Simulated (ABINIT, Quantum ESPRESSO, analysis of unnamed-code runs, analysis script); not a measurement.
## AlH3 (R-3c):Al_i (6-fold void), transition levels from a 64-atom cell (Quantum ESPRESSO)

At which Fermi levels does Al_i (6-fold void) in AlH3 (R-3c) change its charge? Model: a cell of 64 host atoms with 1 Al put in.

Method: Quantum ESPRESSO plane-wave DFT, PBEsol, GBRV 1.5 PBEsol potentials, in Quantum ESPRESSO 7.5.

### 1. The starting structure

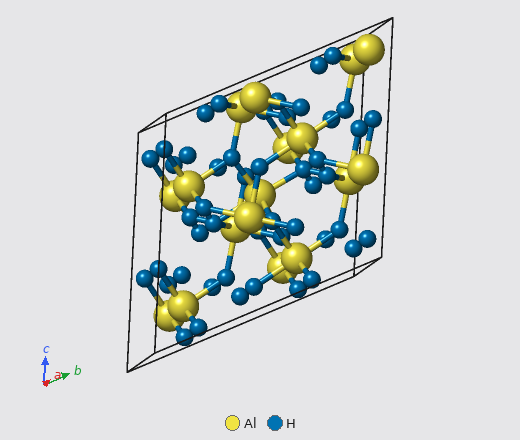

The starting structure, seen slightly off an axis (aluminium yellow, hydrogen blue). Bonds to atoms that aren't drawn are left out.

The cell holds 65 atoms: 17 Al and 48 H. Its edges and angles: a = 9.315 Å, b = 9.315 Å, c = 9.315 Å, α = 55.6°, β = 55.6°, γ = 55.6°. It derives from AlH3 (space group R-3c). Nearest the centre at fractional (0.091, 0.091, 0.091): Al65 at 0.00 Å, H22 at 1.71 Å, H15 at 1.71 Å, H37 at 1.71 Å, H16 at 1.83 Å, H19 at 1.83 Å, H36 at 1.83 Å, Al2 at 2.13 Å.

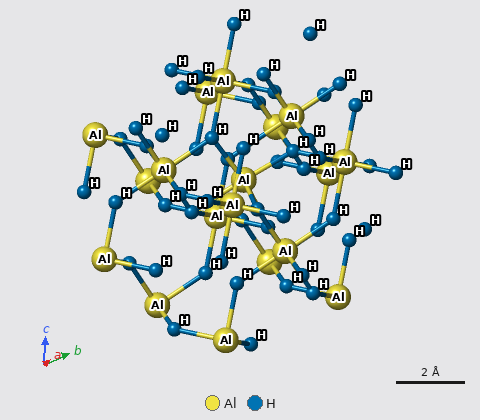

The atoms within 5 Å of the centre. Bonds to atoms that aren't drawn are left out.

As a file:

```
CELL_PARAMETERS angstrom
4.34408 2.50806 7.84861
-4.34408 2.50806 7.84861
0.00000 -5.01612 7.84861
ATOMIC_POSITIONS crystal
Al 0.25000 0.25000 0.25000
Al 0.00000 0.00000 0.00000
H 0.20133 0.37500 0.04867
H 0.37500 0.04867 0.20133
H 0.45133 0.29867 0.12500
H 0.12500 0.45133 0.29867
H 0.29867 0.12500 0.45133
H 0.04867 0.20133 0.37500
Al 0.25000 0.25000 0.75000
Al 0.00000 0.00000 0.50000
H 0.20133 0.37500 0.54867
H 0.37500 0.04867 0.70133
H 0.45133 0.29867 0.62500
H 0.12500 0.45133 0.79867
H 0.29867 0.12500 0.95133
H 0.04867 0.20133 0.87500
Al 0.25000 0.75000 0.25000
Al 0.00000 0.50000 0.00000
H 0.20133 0.87500 0.04867
H 0.37500 0.54867 0.20133
H 0.45133 0.79867 0.12500
H 0.12500 0.95133 0.29867
H 0.29867 0.62500 0.45133
H 0.04867 0.70133 0.37500
Al 0.25000 0.75000 0.75000
Al 0.00000 0.50000 0.50000
H 0.20133 0.87500 0.54867
H 0.37500 0.54867 0.70133
H 0.45133 0.79867 0.62500
H 0.12500 0.95133 0.79867
H 0.29867 0.62500 0.95133
H 0.04867 0.70133 0.87500
Al 0.75000 0.25000 0.25000
Al 0.50000 0.00000 0.00000
H 0.70133 0.37500 0.04867
H 0.87500 0.04867 0.20133
H 0.95133 0.29867 0.12500
H 0.62500 0.45133 0.29867
H 0.79867 0.12500 0.45133
H 0.54867 0.20133 0.37500
Al 0.75000 0.25000 0.75000
Al 0.50000 0.00000 0.50000
H 0.70133 0.37500 0.54867
H 0.87500 0.04867 0.70133
H 0.95133 0.29867 0.62500
H 0.62500 0.45133 0.79867
H 0.79867 0.12500 0.95133
H 0.54867 0.20133 0.87500
Al 0.75000 0.75000 0.25000
Al 0.50000 0.50000 0.00000
H 0.70133 0.87500 0.04867
H 0.87500 0.54867 0.20133
H 0.95133 0.79867 0.12500
H 0.62500 0.95133 0.29867
H 0.79867 0.62500 0.45133
H 0.54867 0.70133 0.37500
Al 0.75000 0.75000 0.75000
Al 0.50000 0.50000 0.50000
H 0.70133 0.87500 0.54867
H 0.87500 0.54867 0.70133
H 0.95133 0.79867 0.62500
H 0.62500 0.95133 0.79867
H 0.79867 0.62500 0.95133
H 0.54867 0.70133 0.87500
Al 0.09057 0.09057 0.09057
```

Known beforehand: the electronic dielectric constant, (5.00, 5.00, 5.21) along x, y and z, and the static one, (11.75, 11.75, 14.61) along x, y and z, from a response run on this crystal (DFPT, PBEsol, ph.x of Quantum ESPRESSO) at that run's own cell.

The cell's shortest repeat is 8.7 Å.

### 2. Quantum ESPRESSO: the charge states

Each charge needs its own total energy at its own relaxed structure. The first state starts from small random displacements of the atoms near the defect, and the others from the structure of a charge already relaxed. A uniform background keeps charged cells neutral.

Method: Quantum ESPRESSO plane-wave DFT, PBEsol, GBRV 1.5 PBEsol potentials. One state in full; the table below says how the others differ.

Contents of pw.in:

```
&CONTROL
  calculation = 'relax'
  prefix = 'pwscf'
  outdir = './tmp'
  pseudo_dir = './pseudo'
  tprnfor = .true.
  disk_io = 'low'
  nstep = 70
  forc_conv_thr = 0.00078
  etot_conv_thr = 0.0001
/
&SYSTEM
  ibrav = 0
  nat = 65
  ntyp = 2
  ecutwfc = 40
  ecutrho = 324
  nbnd = 53
  occupations = 'fixed'
  tot_charge = 1
  nosym = .true.
/
&ELECTRONS
  conv_thr = 6d-08
  electron_maxstep = 100
  mixing_beta = 0.5
/
&IONS
  ion_dynamics = 'bfgs'
/
ATOMIC_SPECIES
Al    26.9815 al_pbesol_v1.uspp.F.UPF
H      1.0080 h_pbesol_v1.4.uspp.F.UPF
CELL_PARAMETERS angstrom
   4.3440843242    2.5080583060    7.8486105122
  -4.3440843242    2.5080583060    7.8486105122
   0.0000000000   -5.0161164122    7.8486105112
ATOMIC_POSITIONS crystal
Al     0.2500000000    0.2500000000    0.2500000000
Al    -0.0009453599   -0.0042107289    0.0066786359
[... 6 atom lines left out ...]
Al     0.2560707783    0.2508994370    0.7467617693
[... 4 atom lines left out ...]
H      0.1193266123    0.4508597803    0.8044760072
H      0.2953387868    0.1205483291    0.9564078071
H      0.0458537048    0.1992450858    0.8819605512
Al     0.2443407424    0.7540466946    0.2482428111
[... 1 atom line left out ...]
H      0.2064876758    0.8739337686    0.0428068964
[... 2 atom lines left out ...]
H      0.1292126547    0.9544997105    0.2926790915
[... 10 atom lines left out ...]
Al     0.7538570063    0.2539034763    0.2465708415
[... 2 atom lines left out ...]
H      0.8701915023    0.0457651394    0.2063573354
H      0.9489499470    0.3048130666    0.1254175644
[... 27 atom lines left out ...]
Al     0.0960962927    0.0846131851    0.0905820716
K_POINTS crystal
1
0.25 0.25 0.25 1.0
```

Contents of pp_potential.in:

```
&INPUTPP
  prefix = 'pwscf'
  outdir = './tmp'
  filplot = 'potential.dat'
  plot_num = 11
/
&PLOT
  nfile = 1
  filepp(1) = 'potential.dat'
  iflag = 3
  output_format = 6
  fileout = 'potential.cube'
/
```

Command:

```
$ OMP_NUM_THREADS=1 mpirun -n 4 pw.x -in pw.in > pw.out
$ OMP_NUM_THREADS=1 mpirun -n 4 pp.x -in pp_potential.in > pp_potential.out
```

The program printed:

```text
[shortened: banners, details of potentials and solvers, and blank lines are left out]
     bravais-lattice index     =            0
     lattice parameter (alat)  =      17.6021  a.u.
     unit-cell volume          =    3462.3941 (a.u.)^3
     number of atoms/cell      =           65
     number of atomic types    =            2
     number of electrons       =        98.00
     number of Kohn-Sham states=           53
     kinetic-energy cutoff     =      40.0000  Ry
     charge density cutoff     =     324.0000  Ry
     scf convergence threshold =      6.0E-08
     mixing beta               =       0.5000
     number of iterations used =            8  plain     mixing
     energy convergence thresh.=      1.0E-04
     force convergence thresh. =      7.8E-04
     Exchange-correlation= SLA  PW   PSX  PSC
                           (   1   4  10   8   0   0   0)
     nstep                     =           70
     crystal axes: (cart. coord. in units of alat)
               a(1) = (   0.466373   0.269260   0.842612 )
               a(2) = (  -0.466373   0.269260   0.842612 )
               a(3) = (   0.000000  -0.538521   0.842612 )
     PseudoPot. # 1 for Al read from file:
     al_pbesol_v1.uspp.F.UPF
     Pseudo is Ultrasoft + core correction, Zval =  3.0
[...]
PseudoPot. # 2 for H  read from file:
     h_pbesol_v1.4.uspp.F.UPF
     Pseudo is Ultrasoft, Zval =  1.0
     atomic species   valence    mass     pseudopotential
     Al                3.00    26.98150     Al( 1.00)
     H                 1.00     1.00800     H ( 1.00)
     No symmetry found
     site n.     atom                  positions (alat units)
[...]
Total force =     0.003188     Total SCF correction =     0.000005
[...]
number of scf cycles    =  26
     number of bfgs steps    =  25
     energy             old  =    -168.5382450401 Ry
     energy             new  =    -168.5382664459 Ry
     CASE: energy            _new < energy            _old
     new trust radius        =       0.0053795475 bohr
[...]
ATOMIC_POSITIONS (crystal)
Al               0.2519099268        0.2524488162        0.2522960498
[...]
Self-consistent Calculation
     iteration #  1     ecut=    40.00 Ry     beta= 0.50
     total energy              =    -168.53828323 Ry
     estimated scf accuracy    <       0.00001073 Ry
     iteration #  2     ecut=    40.00 Ry     beta= 0.50
[...]
total energy              =    -168.53828426 Ry
     estimated scf accuracy    <          6.8E-10 Ry
     iteration #  7     ecut=    40.00 Ry     beta= 0.50
[...]
k = 0.0000-0.0000 0.2967 ( 14823 PWs)   bands (ev):
    -7.3488  -6.2850  -5.4360  -5.0057  -4.9692  -4.8553  -4.7981  -4.7756
[...]
highest occupied, lowest unoccupied level (ev):     4.5800    5.0513
!    total energy              =    -168.53828426 Ry
     estimated scf accuracy    <          6.2E-11 Ry
[...]
convergence has been achieved in   7 iterations
     Forces acting on atoms (cartesian axes, Ry/au):
     atom    1 type  1   force =     0.00019485   -0.00000855    0.00044441
[...]
Total force =     0.002742     Total SCF correction =     0.000005
[...]
bfgs converged in  27 scf cycles and  26 bfgs steps
[...]
End of BFGS Geometry Optimization
     Final energy             =    -168.5382842640 Ry
[...]
ATOMIC_POSITIONS (crystal)
Al               0.2519099268        0.2524488162        0.2522960498
[...]
JOB DONE.
```

The job ended after 3.7 min (4 MPI ranks of Arm Neoverse V2, shared host; peak memory 0.81 GiB; 15 min of CPU time).

The runs, on 4 MPI ranks of Arm Neoverse V2, shared host:

```
charge  moment held (μB)                      k-points  occupations    outcome  force calls  largest force component (eV/Å)     time
    +1           no spin        one point at (¼, ¼, ¼)        fixed  converged           27                           0.019  3.7 min
    +1           no spin  2×2×2 shifted by half a step        fixed  converged            1                            0.12     29 s
    +3           no spin        one point at (¼, ¼, ¼)        fixed  converged           24                           0.014    3 min
    +3           no spin  2×2×2 shifted by half a step        fixed  converged            1                           0.075     28 s
    +2                 1        one point at (¼, ¼, ¼)        fixed  converged           17                           0.018  4.6 min
    +2                 1  2×2×2 shifted by half a step        fixed  converged            1                           0.070     70 s
     0                 1        one point at (¼, ¼, ¼)        fixed  converged           15                           0.019  4.2 min
     0                 1  2×2×2 shifted by half a step        fixed  converged            1                           0.097     77 s
```

### 3. Corrections and levels

A charged cell interacts with its periodic copies and the background. The energy of a point charge, screened by the host's static dielectric constant, removes the leading part. The potential at far atoms (Gaussian weight of 0.7 Å), less the host's and less the model's, gives a shift, which enters times the charge.

The host is the defect-free supercell at the same k-points; band edges come from the unit cell, dense mesh. Chemical potentials: Al (fcc) and H (H2 molecule), in the same program.

Quantum ESPRESSO, by state, in eV:

```
charge  moment (μB)  energy over the host, electrons at the valence top  point-charge term  shift at far sites  its spread  correction
    +1            0                                             -90.400              0.206               0.245       0.172       0.450
    +3            0                                             -97.094              1.851               0.143       0.166       2.280
    +2            1                                             -93.778              0.823               0.193       0.167       1.208
     0            1                                             -86.482              0.000               0.339       0.152       0.000
```

Potentials at atomic sites for charge +1, some of the atoms:

```
atom  distance from the model charge, at the starting site (Å)  potential less the host's (eV)  point-charge model (eV)
 H15                                                     1.691                          -0.793                   -0.268
 H36                                                     1.795                          -0.399                   -0.241
 Al9                                                     2.753                           0.266                   -0.026
 H14                                                     2.938                           0.393                   -0.009
  H4                                                     3.149                           0.522                   -0.011
Al18                                                     3.192                           0.501                    0.006
 H47                                                     3.544                           0.000                    0.019
 H63                                                     3.862                           0.564                    0.050
 H48                                                     3.994                           0.476                    0.052
 H59                                                     4.040                           0.577                    0.059
 H40                                                     4.131                           0.034                    0.058
 H56                                                     4.701                           0.145                    0.080
 H44                                                     4.808                           0.113                    0.065
Al50                                                     4.835                           0.497                    0.070
  H5                                                     4.931                           0.501                    0.063
 H55                                                     4.933                           0.228                    0.084
```

Levels between the charges obtained, the lowest state of each, in eV from the valence top:

```
  level  corrected  uncorrected
(+3/+2)      2.245        3.316
(+2/+1)      2.621        3.378
 (+1/0)      3.467        3.917
```

Limit set by the element alone; other compounds of these elements are not counted. Chemical potentials from the elements' reference states: Al 0.00 eV, H -0.05 eV. Formation energies (Al-rich), with the Fermi level at the valence top and at the conduction bottom (gap 2.31 eV):

```
charge  at valence top (eV)  at conduction bottom (eV)  correction included (eV)
    +3                -4.14                       2.79                      2.28
    +2                -1.89                       2.72                      1.21
    +1                 0.73                       3.04                      0.45
     0                 4.20                       4.20                      0.00
```

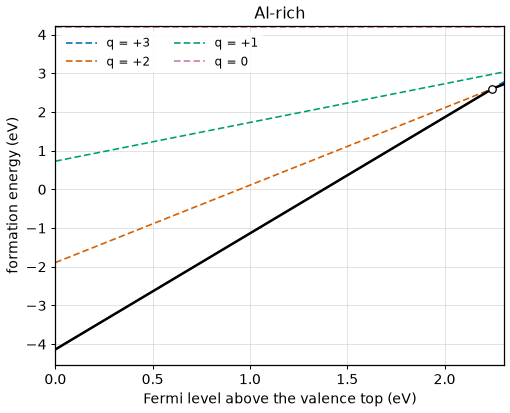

Formation energy against Fermi level; the thick line follows the lowest charge state and circles mark the transition levels.

Limit set by the element alone; other compounds of these elements are not counted. Chemical potentials from the elements' reference states: H 0.00 eV, Al -0.16 eV. Formation energy by charge state (H-rich; gap 2.31 eV):

```
charge  at valence top (eV)  at conduction bottom (eV)  correction included (eV)
    +3                -3.97                       2.95                      2.28
    +2                -1.73                       2.89                      1.21
    +1                 0.89                       3.20                      0.45
     0                 4.36                       4.36                      0.00
```

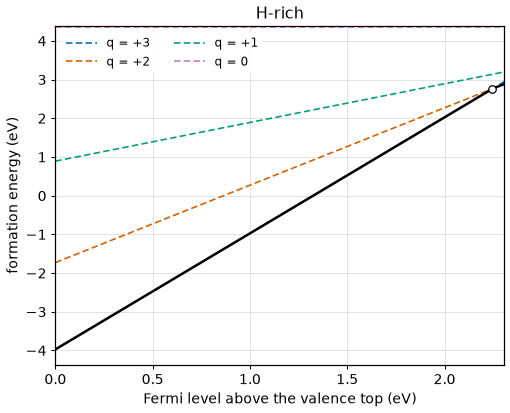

Formation energy against Fermi level; the thick line follows the lowest charge state and circles mark the transition levels.

### 4. Results

```yaml
gap_of_the_host: 2.31 eV
formation_energy_at_charge_plus_3_fermi_level_at_the_valence_top_the_exchanged_atoms_from_their_elements: -4.14 eV
```

In words: With Quantum ESPRESSO, Al_i (6-fold void) has (+3/+2) at 2.24 eV from the valence top, in doubt (see the remarks), in a gap of 2.31 eV (charges 0 to +3 were run). The largest correction, 2.280 eV at charge +3, is 1.851 eV from the point charge and 0.429 eV from the shift. Of the steps between neighbouring charges, (+2/+1) (2.62 eV) and (+1/0) (3.47 eV) lie outside the gap. Where such a step puts a carrier into a host band, it costs more at these k-points than at the band edge (no band-filling term is applied), and its value means little; where the carrier stays bound, the too small gap or a large relaxation puts the step outside. (+3/+2) stands at 2.24 eV corrected and at 2.98 eV with the shift of the neutral cell alone; the second value is within 0.25 eV of a band edge or past it. The correction assumes a bound carrier. (+3/+2) lies within 0.15 eV of a band edge, inside the error of the method. At charge 0 the farther half of the atoms holds 42 % of the site moments, so the unpaired carrier is spread over the cell. At charge 0, +1 and +2 the highest filled level, taken at these k-points, reaches the height of the host's conduction bottom or passes it, so a bound state there is at best a resonance with the band. The potential shift scatters over the far sites; times the charge that is up to 0.50 eV, a measure of how far the corrections hold. At the relaxations' single k-point the defect-free supercell missed the unit cell's energy by 0.02 eV an atom, so the energies were taken again on a 2×2×2 mesh, where forces reach 0.12 eV/Å: the structures are not quite minima there. Under Al-rich conditions the lowest formation energy of the charges run is negative for Fermi levels from 0.00 to 1.38 eV. Under H-rich conditions the lowest formation energy of the charges run is negative for Fermi levels from 0.00 to 1.32 eV. Where the chemical potentials rest on the H2 molecule, as in the limit rich in that element, it is taken at 0 K, with no correction of the binding and no zero-point energy. Keep in mind: periodic copies of the defect are only 8.7 Å apart; PBEsol makes the gap too small and tends to spread out bound carriers; force components of up to 0.12 eV/Å remain in a run at the final settings.

[Logs are printed without paths, hosts, clocks, repeated set-up lines and the standing remarks that a program may print on its own settings, such as how far it seeks lower states.]

[Hosts, paths, dates, database ids (printed as entryN), source tags and the programs' standing remarks are cut or masked in the printed files.]

[Where a table of states has a column of steps, it counts the stored structures, which are thinned; the runs took as many ionic steps or more.]

[For some hosts the program warned that the k-mesh of the response run may be too coarse for force constants and the static dielectric constant; such warnings are not shown here.]
